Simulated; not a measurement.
**CuMo12Te24: single-point calculation (part 1 of 2)**

System: CuMo12Te24 (defect cell, 37 atoms in the cell).
Method: DFT PBE, scalar-relativistic, plane waves, PAW, spin-polarised.

The structure derives from an entry of the Crystallography Open Database. Figures and captions count atoms from 1; the log counts them from 0 in places.

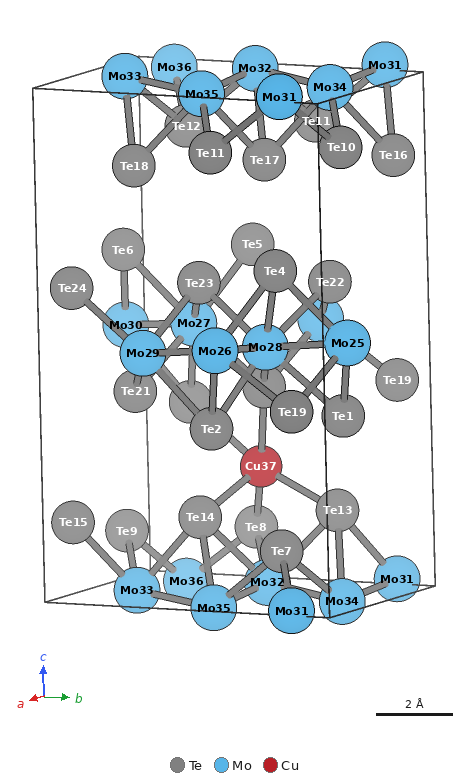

Fig. 1: The structure as given in the input (ball-and-stick view of the cell of the calculation, seen slightly off an axis; atoms are numbered from 1 in the order of the input). An atom can appear more than once, as a periodic image.

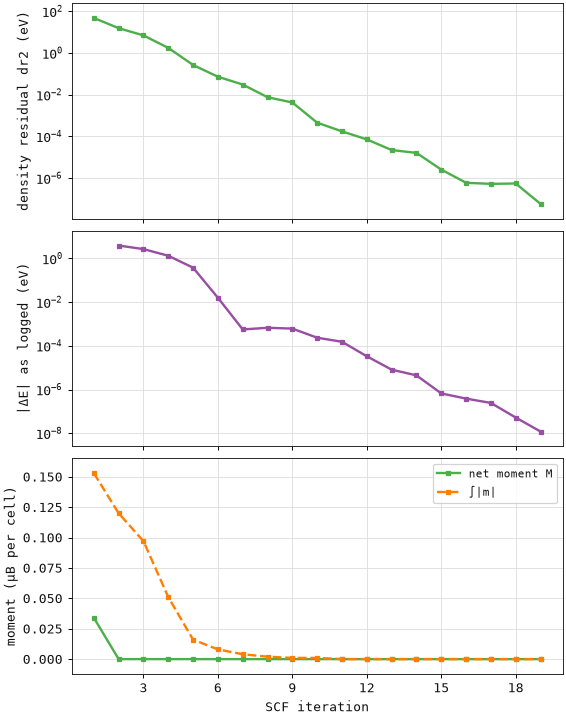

Fig. 2: Convergence of the self-consistent field: density residual dr2, size of the energy change and magnetic moment against the SCF iteration. The residual falls almost steadily, with no more than small rises. The net moment stays at 0.0 μB per cell, and ∫|m| falls to zero.

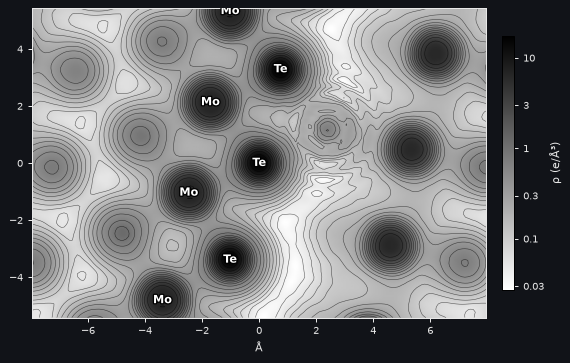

Fig. 3: Valence charge density (pseudo) on the (111) plane of the calculation cell. The section cuts through Te and Mo sites. Te–Mo (2.67 Å): ρ at the midpoint is about 0.45 e/Å³. Te–Mo (2.76 Å): ρ is about 0.41 e/Å³ halfway. Away from the nuclei the density in this plane falls to 0.03 e/Å³ at its lowest. The fields are those of the smooth PAW valence density.

The input that produced these results follows, with the program's output.

Input file:
```yaml
crystal:
  lattice:
    - [-6.33, 3.469, 0.0]
    - [-6.33, -6.938, 0.0]
    - [-0.946795, 0.0, 13.827624]
  atoms:
    - { symbol: Te, position: [0.5303363855, 0.8889982084, 0.3603689292] }
    - { symbol: Te, position: [0.8876592632, 0.5583441431, 0.3474784788] }
    - { symbol: Te, position: [0.2080645789, 0.2329090243, 0.3478755409], spin: 0.2 }
    - { symbol: Te, position: [0.7739591891, 0.7532614862, 0.653327614] }
    - { symbol: Te, position: [0.104055054, 0.4254626922, 0.6536598757] }
    - { symbol: Te, position: [0.4291533146, 0.0914774626, 0.6537286411] }
    - { symbol: Te, position: [0.7052597475, 0.726762248, 0.1031314533] }
    - { symbol: Te, position: [0.0351238356, 0.389226295, 0.0989683147] }
    - { symbol: Te, position: [0.3730976669, 0.0602829366, 0.1025430858] }
    - { symbol: Te, position: [0.6609838496, 0.9509508065, 0.8926852064] }
    - { symbol: Te, position: [0.9962902903, 0.6176941818, 0.8931936998] }
    - { symbol: Te, position: [0.3283343705, 0.2855972989, 0.8939581876] }
    - { symbol: Te, position: [0.2111697888, 0.7414979001, 0.152336246] }
    - { symbol: Te, position: [0.5631968132, 0.3898800206, 0.1504232752], spin: 0.2 }
    - { symbol: Te, position: [0.873795372, 0.0583817521, 0.149354609] }
    - { symbol: Te, position: [0.1563314341, 0.9468207263, 0.8461981699] }
    - { symbol: Te, position: [0.482667418, 0.6150925743, 0.8475769934] }
    - { symbol: Te, position: [0.8234626476, 0.2829671541, 0.847190107] }
    - { symbol: Te, position: [0.0272769672, 0.8935628176, 0.3992973401] }
    - { symbol: Te, position: [0.3735525295, 0.5544525006, 0.3975432722], spin: 0.2 }
    - { symbol: Te, position: [0.6950272867, 0.221521388, 0.3987836381] }
    - { symbol: Te, position: [0.2900355608, 0.7634106403, 0.6027267103] }
    - { symbol: Te, position: [0.613034281, 0.4235535586, 0.6104331361] }
    - { symbol: Te, position: [0.9338242284, 0.095250323, 0.6100389372] }
    - { symbol: Mo, position: [0.6818948095, 0.966748095, 0.5139232367] }
    - { symbol: Mo, position: [0.0315881766, 0.6312268925, 0.5104341315] }
    - { symbol: Mo, position: [0.3501137946, 0.3039637783, 0.5117802777] }
    - { symbol: Mo, position: [0.6432630639, 0.6629335448, 0.494115872] }
    - { symbol: Mo, position: [0.9532167048, 0.348078801, 0.4920591702] }
    - { symbol: Mo, position: [0.2628851777, 0.0320220862, 0.4953723638] }
    - { symbol: Mo, position: [0.9808537239, 0.8594000836, 0.008439891] }
    - { symbol: Mo, position: [0.3138221741, 0.5276125793, 0.0120379076] }
    - { symbol: Mo, position: [0.6482762799, 0.1934091939, 0.0076075553] }
    - { symbol: Mo, position: [0.3862499754, 0.8161668744, 0.9882267732] }
    - { symbol: Mo, position: [0.7159096443, 0.4870365102, 0.9865595654] }
    - { symbol: Mo, position: [0.0535373126, 0.1455985984, 0.9870581458] }
    - { symbol: Cu, position: [0.2275762081, 0.4828226073, 0.2313477089], spin: 0.2 }
magnetization:
  spin_polarized: true
basis:
  ecutwfc: 420
  fft_grid_basis: typed
kpoints:
  mp_grid: { grid: [2, 1, 1] }
hamiltonian:
  xc: pbe
  pseudopotentials: { kind: paw }
scf:
  occupations: { method: gaussian, width: 0.05 }
output:
  forces: true
  stress: false
  eigenvalues: true
  bader: true
  write_density: true
  volumetric_format: npy
  populations: true
```

Command:
```bash
dft run input.yaml --threads 8 --pin off --max-ram 16384MiB --backend cpu --events-out ev --progress --plain --runs-dir out
```

Log:
```
Engine: dft, x86_64-unknown-linux-gnu
Pseudopotentials: kind: paw
Pseudopotential: Te, paw, valence charge 16, recommended cutoff 420 eV (normal), Te.paw
Pseudopotential: Mo, paw, valence charge 14, recommended cutoff 420 eV (normal), Mo.paw
Pseudopotential: Cu, paw, valence charge 19, recommended cutoff 420 eV (normal), Cu.paw
Functional definition: PBE
  parameter kappa = 0.804
  parameter beta = 0.06672455060314922
  exchange = pbe_x(kappa = kappa, mu = beta*pi^2/3)
  correlation = pbe_c(beta = beta)
Crystal: 37 atoms, lattice volume = 910.913 Å³
Basis set: ecut = 420 eV, 17775 PW (Γ), exchange–correlation on 100×128×192 points (8 copies of the dense FFT grid, shifted against one another)
Bands: 344, of which v1, the nominal top of the filled ones, is band 286 counted from 1 (285 counted from 0)
Symmetry: 1 space group operations
Space group: P1 (ITA 1), of the structure as read, at distance tolerance 9.7e-5 Å
Magnetic group: BNS 1.1 (UNI 1), of the structure as read, at distance tolerance 9.7e-5 Å
k-points: 2
Non-local potential: Te, projectors of the file, l = 0: 2, l = 1: 2, l = 2: 2, l = 3: 2
Non-local potential: Mo, projectors of the file, l = 0: 3, l = 1: 2, l = 2: 2, l = 3: 1
Non-local potential: Cu, projectors of the file, l = 0: 3, l = 1: 2, l = 2: 3, l = 3: 1
PAW form: soft (Blöchl's): semilocal exchange-correlation on the pseudo side does not see the compensation charge
PAW one-centre angular grid: Te, 590 points (default); XC on 64 Gauss nodes
PAW one-centre angular grid: Mo, 590 points (default); XC on 64 Gauss nodes
PAW one-centre angular grid: Cu, 590 points (default); XC on 64 Gauss nodes
Initial density: superposition of atomic densities (chi_scale 0.1, normalization cell)
Starting moments: Σ|m| = 0.8 μB on 4 of 37 sites
Initial wavefunctions: pseudopotential atomic-orbital guess
Functional: x = pbe(κ = 0.804, μ = 0.2195149727645171), c = pbe(β = 0.06672455060314922)
SCF iter   1: F=—  HF=-233633.032648 eV  |F-HF|=—  |Δ(HF+E_count)|=         —  Δρ=3.42e-2 (↑3.42e-2 ↓3.42e-2)  dr2=4.79e1  dr2_m=1.09e-2  M=0.034 μB ∫|m|=0.153 μB  β_m=0.30  ethr=3.10e-3  ⟨swp⟩=6.0  Hψ=4947  notcnv=0  defer=8
Mixer restart at iter 1: flushing history
preconditioner: auto → Resta (q_TF=auto, 2.524 Å⁻¹)  ε∞=7.3  [insulator: Δε(μ)=0.105 eV  Ē_g=7.396 eV  σ=0.050 eV  W_gap=0.86  n_scr=244 (ndim 8)  ℏωp=18.5 eV  f_vac=0.010  D(μ)=5.86/eV (n_scr^D=20)  ε∞_Penn≈7.3]
spin=Collinear: Resta preconditioning applied to the charge; magnetization (m = ρ↑ − ρ↓) channel mixes plain (no charge-response kernel on spin).
SCF iter   2: F=—  HF=-233629.127636 eV  |F-HF|=—  |Δ(HF+E_count)|=    3.91e0  Δρ=2.06e-2 (↑2.05e-2 ↓2.06e-2)  dr2=1.55e1  dr2_m=6.19e-3  M=0.000 μB ∫|m|=0.120 μB  β_m=0.30  ethr=3.10e-3  ⟨swp⟩=3.0  Hψ=2808  notcnv=0  defer=210
SCF iter   3: F=—  HF=-233626.433622 eV  |F-HF|=—  |Δ(HF+E_count)|=    2.69e0  Δρ=1.10e-2 (↑1.10e-2 ↓1.09e-2)  dr2=6.96e0  dr2_m=3.54e-3  M=0.000 μB ∫|m|=0.097 μB  β_m=0.41  ethr=2.71e-3  ⟨swp⟩=2.0  Hψ=2542  notcnv=0  defer=210
SCF iter   4: F=—  HF=-233625.106332 eV  |F-HF|=—  |Δ(HF+E_count)|=    1.33e0  Δρ=6.33e-3 (↑6.31e-3 ↓6.33e-3)  dr2=1.76e0  dr2_m=7.58e-4  M=0.000 μB ∫|m|=0.051 μB  β_m=0.46  ethr=1.22e-3  ⟨swp⟩=2.0  Hψ=1608  notcnv=0  defer=210
SCF iter   5: F=—  HF=-233624.727808 eV  |F-HF|=—  |Δ(HF+E_count)|=   3.79e-1  Δρ=2.41e-3 (↑2.29e-3 ↓2.41e-3)  dr2=2.66e-1  dr2_m=7.45e-5  M=-0.000 μB ∫|m|=0.016 μB  β_m=0.52  ethr=3.09e-4  ⟨swp⟩=2.0  Hψ=1757  notcnv=0  defer=210
SCF iter   6: F=—  HF=-233624.711886 eV  |F-HF|=—  |Δ(HF+E_count)|=   1.59e-2  Δρ=1.16e-3 (↑1.09e-3 ↓1.16e-3)  dr2=7.27e-2  dr2_m=3.53e-5  M=-0.000 μB ∫|m|=0.008 μB  β_m=0.59  ethr=4.66e-5  ⟨swp⟩=2.0  Hψ=1597  notcnv=0  defer=210
SCF iter   7: F=—  HF=-233624.712450 eV  |F-HF|=—  |Δ(HF+E_count)|=   5.64e-4  Δρ=5.91e-4 (↑5.91e-4 ↓5.86e-4)  dr2=3.08e-2  dr2_m=7.98e-6  M=-0.000 μB ∫|m|=0.004 μB  β_m=0.59  ethr=1.27e-5  ⟨swp⟩=2.0  Hψ=1630  notcnv=0  defer=210
SCF iter   8: F=—  HF=-233624.713123 eV  |F-HF|=—  |Δ(HF+E_count)|=   6.73e-4  Δρ=3.30e-4 (↑3.30e-4 ↓3.21e-4)  dr2=7.59e-3  dr2_m=7.67e-7  M=-0.000 μB ∫|m|=0.002 μB  β_m=0.60  ethr=5.39e-6  ⟨swp⟩=1.5  Hψ=1498  notcnv=0  defer=210
SCF iter   9: F=—  HF=-233624.713740 eV  |F-HF|=—  |Δ(HF+E_count)|=   6.17e-4  Δρ=2.48e-4 (↑2.48e-4 ↓2.47e-4)  dr2=4.24e-3  dr2_m=4.82e-8  M=0.000 μB ∫|m|=0.001 μB  β_m=0.59  ethr=1.33e-6  ⟨swp⟩=2.0  Hψ=1524  notcnv=0  defer=210
SCF iter  10: F=—  HF=-233624.713977 eV  |F-HF|=—  |Δ(HF+E_count)|=   2.36e-4  Δρ=7.12e-5 (↑7.11e-5 ↓7.12e-5)  dr2=4.56e-4  dr2_m=2.30e-8  M=0.000 μB ∫|m|=0.001 μB  β_m=0.61  ethr=7.43e-7  ⟨swp⟩=2.0  Hψ=1614  notcnv=0  defer=210
SCF iter  11: F=—  HF=-233624.714131 eV  |F-HF|=—  |Δ(HF+E_count)|=   1.54e-4  Δρ=4.57e-5 (↑4.40e-5 ↓4.57e-5)  dr2=1.75e-4  dr2_m=3.44e-8  M=0.000 μB ∫|m|=0.000 μB  β_m=0.62  ethr=7.99e-8  ⟨swp⟩=2.0  Hψ=1730  notcnv=0  defer=210
SCF iter  12: F=—  HF=-233624.714164 eV  |F-HF|=—  |Δ(HF+E_count)|=   3.33e-5  Δρ=2.82e-5 (↑2.71e-5 ↓2.82e-5)  dr2=7.22e-5  dr2_m=1.41e-8  M=0.000 μB ∫|m|=0.000 μB  β_m=0.59  ethr=3.06e-8  ⟨swp⟩=2.0  Hψ=1730  notcnv=0  defer=210
SCF iter  13: F=—  HF=-233624.714172 eV  |F-HF|=—  |Δ(HF+E_count)|=   8.15e-6  Δρ=2.02e-5 (↑2.02e-5 ↓1.93e-5)  dr2=2.23e-5  dr2_m=4.31e-9  M=0.000 μB ∫|m|=0.000 μB  β_m=0.64  ethr=1.26e-8  ⟨swp⟩=2.0  Hψ=2514  notcnv=0  defer=210
SCF iter  14: F=—  HF=-233624.714177 eV  |F-HF|=—  |Δ(HF+E_count)|=   4.46e-6  Δρ=1.27e-5 (↑1.27e-5 ↓1.25e-5)  dr2=1.63e-5  dr2_m=1.02e-9  M=0.000 μB ∫|m|=0.000 μB  β_m=0.54  ethr=3.90e-9  ⟨swp⟩=2.0  Hψ=1730  notcnv=0  defer=210
SCF iter  15: F=—  HF=-233624.714178 eV  |F-HF|=—  |Δ(HF+E_count)|=   6.66e-7  Δρ=5.35e-6 (↑5.35e-6 ↓5.31e-6)  dr2=2.58e-6  dr2_m=4.38e-11  M=-0.000 μB ∫|m|=0.000 μB  β_m=0.53  ethr=2.85e-9  ⟨swp⟩=2.0  Hψ=1592  notcnv=0  defer=210
SCF iter  16: F=—  HF=-233624.714178 eV  |F-HF|=—  |Δ(HF+E_count)|=   3.85e-7  Δρ=2.99e-6 (↑2.96e-6 ↓2.99e-6)  dr2=6.01e-7  dr2_m=2.43e-11  M=-0.000 μB ∫|m|=0.000 μB  β_m=0.64  ethr=4.52e-10  ⟨swp⟩=2.0  Hψ=2512  notcnv=0  defer=210
SCF iter  17: F=—  HF=-233624.714178 eV  |F-HF|=—  |Δ(HF+E_count)|=   2.44e-7  Δρ=2.26e-6 (↑2.26e-6 ↓2.23e-6)  dr2=5.33e-7  dr2_m=8.38e-12  M=-0.000 μB ∫|m|=0.000 μB  β_m=0.64  ethr=1.05e-10  ⟨swp⟩=2.0  Hψ=1734  notcnv=0  defer=210
SCF iter  18: F=—  HF=-233624.714178 eV  |F-HF|=—  |Δ(HF+E_count)|=   5.22e-8  Δρ=2.62e-6 (↑2.60e-6 ↓2.62e-6)  dr2=5.56e-7  dr2_m=4.03e-12  M=-0.000 μB ∫|m|=0.000 μB  β_m=0.52  ethr=9.33e-11  ⟨swp⟩=2.0  Hψ=1918  notcnv=0  defer=210
SCF iter  19: F=-233624.714178 eV  HF=-233624.714178 eV  |F-HF|=4.50e-8  |Δ(HF+E_count)|=   1.20e-8  Δρ=1.05e-6 (↑1.04e-6 ↓1.05e-6)  dr2=5.83e-8  dr2_m=1.28e-12  M=-0.000 μB ∫|m|=0.000 μB  ethr=1.75e-11  ⟨swp⟩=11.0  Hψ=6992  notcnv=0
SCF 1 converged in 19 iterations: F = -233624.714178 eV  dr2 = 5.83e-8
  greatest PAW one-centre occupation: 1.000 electrons in one spin orbital (limit 2), on the Cu atom at site 36 (counted from 0), in its partial waves of l = 0
WARN: the starting moments were not kept: the SCF closed with an absolute magnetisation of 8.7e-6 μB, where they sum to 0.8 μB in size (4 sites). That is at most 0.1 of that sum. Measured as dr2_m measures the in/out step, that magnetisation stands 2.2e-12 eV from none, at or under the dr2_threshold of 1.0e-7 eV: it is no larger than a step whose dr2_m would equal this threshold. The system may hold no moment; this SCF shows only that its start led to no more than that. To try another start: raise the starting moments (crystal.atoms[].spin, magnetization.per_species, magnetization.initial_magnetization, or on a non-collinear deck that types none of these the spinor_matrix: blocks that start its atoms; where the total moment is fixed, keep their sum and leave initial_magnetization as it is; typed ones take the place of any that the run laid by itself, positive ones on a crystal's lanthanoids without a Hubbard term where scf.initial_density.shell_occupations: [] is typed) or, if the notice of its spin-set hold's release reads "site moments contracting" or "site moments show no strong build", lengthen the hold (scf.mixing.spin_hold: { on: { confirm: 4 } }). Each may lead to a state that holds a moment. A second SCF, from the converged charge density, with the starting moments and any scf.initial_density.shell_occupations laid on it anew, would have followed, and was not run: the deck does not ask for one (magnetization.retry_lost_moments is false, the default). To let it run, set magnetization.retry_lost_moments: true and run the deck again, where that key's refused combinations let it; where memory then withholds it, that run's warning says so.
SCF converged after 19 iterations
Magnetization: -0.0000 μB (285.5000 up, 285.5000 down)
Absolute magnetization: 0.0000 μB (∫|ρ↑−ρ↓|, with the PAW one-centre terms)
Spin contamination: 0.0000 ħ² per cell (⟨S²⟩ above its minimum at these occupations)
Per-site moments (μB) at R_I (Å): [(1.4663967311215548e-8, 1.0959358448032723), (-6.118592182913033e-9, 1.1025275893640685), (-6.379394958765911e-9, 1.1133416246573693), (-8.712038066053693e-9, 1.1128848874115151), (-4.899123529406846e-8, 1.103390396453182), (-2.4999438556927126e-8, 1.1092962876092256), (-1.8882842953343924e-8, 1.161150538166117), (6.32355015971433e-9, 1.0990803648567864), (-2.471483839739885e-8, 1.1629048258286532), (-1.4539312695924207e-8, 1.1629716955672251), (-9.818562999713997e-9, 1.1601491978251908), (2.9661406461641497e-9, 1.1616526515145178), (-3.0555901028543626e-11, 1.0717098822336666), (-1.13730281924322e-9, 1.0641570051711555), (-9.248593652704856e-11, 1.114287270176458), (-5.38894100530583e-9, 1.1156313074197497), (-1.5313222745019218e-8, 1.1076933196227399), (-1.0804743319036365e-8, 1.1101526373640838), (2.0999971940646814e-11, 1.154349344872564), (2.0248635190119954e-8, 1.1399426733431524), (-7.520988977311939e-8, 1.165648201660607), (4.454190044023206e-8, 1.1719942422434904), (2.087808343423959e-8, 1.1339409571226513), (4.130740624243382e-9, 1.1288479572833705), (1.2095451603576073e-6, 1.0959358448032723), (1.276361710120568e-7, 1.1101340562557869), (3.0148156945872435e-7, 1.103390396453182), (-1.0549738184846254e-6, 1.1025275893640685), (7.157312722706667e-7, 1.11959862177713), (-1.2577588440856853e-6, 1.1133416246573693), (-7.071997223973244e-8, 1.113939488970569), (-1.914775598629432e-7, 1.1163123344717665), (4.745455657057019e-8, 1.1101526373640838), (2.1782832266343264e-7, 1.106053259275851), (2.038066790944984e-7, 1.106074216162381), (-6.02318329075338e-8, 1.1163841209610728), (2.0207298706675312e-8, 1.0641570051711555)]
Free energy (F): -233624.714178 eV
Harris-Foulkes:  -233624.714178 eV  (|F-HF|=4.50e-8)
Internal energy: -233624.714141 eV  (E = F + TS)
E sigma→0 (E₀):  -233624.714159 eV
Entropy (-TS):   -0.000037 eV (-0.001 meV/atom)
Fermi energy:    12.867870 eV
--- Per-component energies (eV) ---
  E_band       = -7277.155345
  E_kinetic    = 9949.927734
  E_local      = -49887.088393  (includes V_loc(G=0)·N_el)
  E_nonlocal   = -5322.302093
  E_hartree    = 27341.219766
  E_xc         = -5283.136328
  E_vxc        = -5375.871225  (∫ρ·V_xc dr)
  E_paw        = -151991.257854  (= ΣΔE_a)
  E_vpaw       = -11324.236581  (= ΣTr[D̂ρ^β])
  E_aug_tail   = -0.003625  (compensation charges beyond the density's cutoff)
  E_ewald      = -58432.073348
  E_smearing   = -0.000037  (= −TS)
  E_closure    = 0.000000  (closes the sum)
  Σ components = -233624.714178   (vs F -233624.714178, Δ=0.00e0)
```

The run behind this (37 atoms in its input) took 46 s (wall time) on 8 threads of AMD EPYC 9R45 (Zen 5), with a peak memory of 4.8 GiB. The host was shared, so the time is rough. The program was a development build.
